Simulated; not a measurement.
# K₃SO₄F: the ³⁹K central transition at 9.4 and 18.8 T

K₃SO₄F in the cubic space group P4̄3m. The field gradients at the nuclei come from a PBEsol calculation by the program. ³⁹K has spin 3/2. Drawn is its central transition under fast spinning, to second order in the quadrupolar coupling, with 3.0 ppm of broadening; dotted lines mark the isotropic shift.

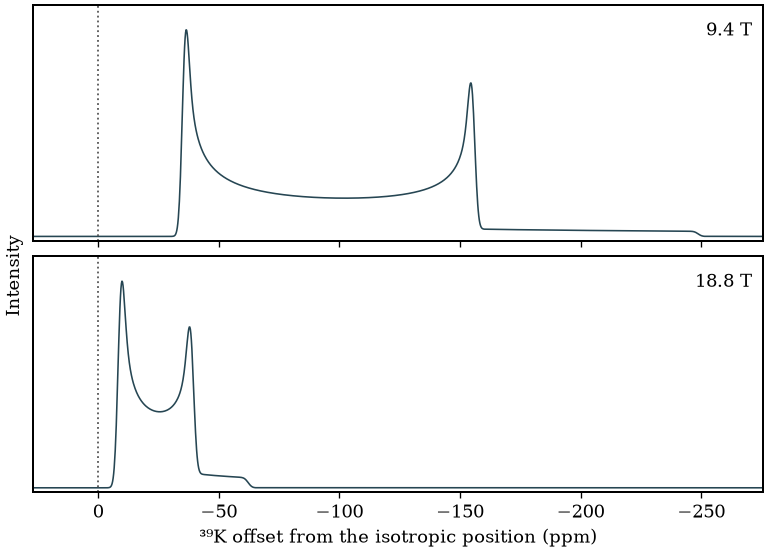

| site | neighbours | atoms in the computed cell | C_Q (MHz) | η |
| --- | --- | --- | --- | --- |
| K | two F and four O at 2.73 to 2.78 Å | 3 | 1.18 | 0.00 |

The steps and horns of the line aren't separate sites; they belong to crystallites turned differently against the field. The second-order effect pulls the line to the right of its isotropic position, the centre of gravity of K by 99.5 ppm at 9.4 T and by 24.9 ppm at 18.8 T. In ppm it falls with the square of the field, so the width shrinks by the same factor, 4.0. The structure is taken as given: this run doesn't tell whether it is the form that the compound takes at room conditions.

The run (SCF and fields at the nuclei, PBEsol, K3SO4F, 9 atoms, k-mesh 3×3×3, cutoff 420 eV) took 0.98 s on 4 threads of Arm Neoverse V2, shared host.
